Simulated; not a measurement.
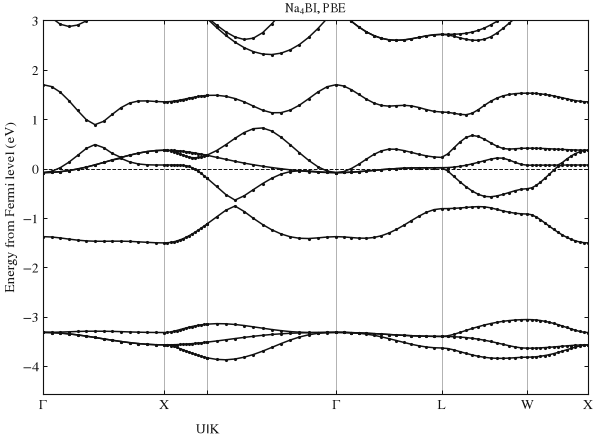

Band structure of Na4BI, space group F-43m, 6 atoms in the cell. Computed with an electronic-structure code: DFT PBE, scalar-relativistic, plane waves, PAW, no spin polarisation, 8×8×8 k mesh, 420 eV cutoff, Gaussian smearing of 0.1 eV. Energies are counted from the Fermi level.

A metal: bands cross the Fermi level along this path. The last band that the electron count would fill rises to 0.21 eV above the Fermi level between Γ and X, leaving holes there, and the next band dips to 0.08 eV below it at Γ, holding electrons: an overlap of 0.29 eV. At X the nearest levels lie 1.50 eV below and 0.07 eV above the Fermi level.

The structure is an invented one, so it need not be a known or stable phase.

The PBE single point behind this (6 atoms in its input) took 95 s of wall time on one thread of Arm Neoverse V2, with a peak memory of 0.65 GiB. The host was shared with other jobs. The program was a development build.
